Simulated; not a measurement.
# Formation energy of Ca_i in CaLa₂S₄

A Ca interstitial, placed in a void with 4 neighbours (Ca_i) in CaLa₂S₄ (I4̄2d), in a supercell of 56 atoms. The energies are r²SCAN results of an electronic-structure code, at geometries from PBEsol. Formation energies are given with chemical potentials of the pure elements. For Ca this is the Ca-rich limit, where the defect costs the least; other conditions shift all charge states alike. The solid line is the lowest formation energy, dotted lines continue each charge state, and the slope is the charge.

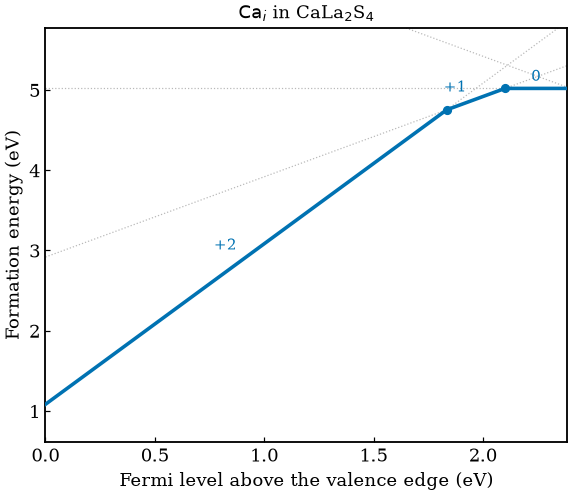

As the Fermi level rises through the gap, the lowest state goes +2 → +1 → 0. The transition levels are ε(+2/+1) = 1.83 eV and ε(+1/0) = 2.10 eV above the valence edge. ε(0/−1) lies less than 0.2 eV outside the gap, too little to rule it out inside.

Charge states from +2 to −1 were run. Only this site was run; in some charge states another one may be lower. The corrections for finite cell size reach 0.90 eV. The gap is 2.39 eV in r²SCAN, as a rule still less than the measured one. Whether CaLa₂S₄ takes this structure at room conditions isn't tested here.

Unless a measurement is named, the values are calculated.

Wall times in the study that this comes from, which may hold more runs than are used here, all on 4 threads of Intel Xeon Platinum 8375C at 2.90GHz (Ice Lake), shared host:

| run | level | formula | atoms | charge | k-mesh | cutoff | wall time |
| --- | --- | --- | --- | --- | --- | --- | --- |
| SCF | r2SCAN, spin-polarised | Ca9La16S32 | 57 | -1 | 1×1×1 | 500 eV | 1.8 min |
| SCF | r2SCAN | Ca9La16S32 | 57 | 0 | 1×1×1 | 500 eV | 35 s |
| SCF | r2SCAN, spin-polarised | Ca9La16S32 | 57 | +1 | 1×1×1 | 500 eV | 1.9 min |
| SCF | r2SCAN | Ca9La16S32 | 57 | +2 | 1×1×1 | 500 eV | 32 s |
| SCF | r2SCAN, spin-polarised | Ca9La16S32 | 57 | 0 | 1×1×1 | 500 eV | 1.9 min |
| SCF | r2SCAN | CaLa2S4 | 56 | 0 | 1×1×1 | 500 eV | 57 s |
| SCF and bands | r2SCAN | CaLa2S4 | 14 | 0 | 5×5×5 | 500 eV | 2.4 min |
| place-levels (post-processing) | r2SCAN | Ca9La16S32 | 57 | 0 | – | – | 0.33 s |

Each time is that of one step. Some steps read the files of earlier runs, which need not all be listed here.
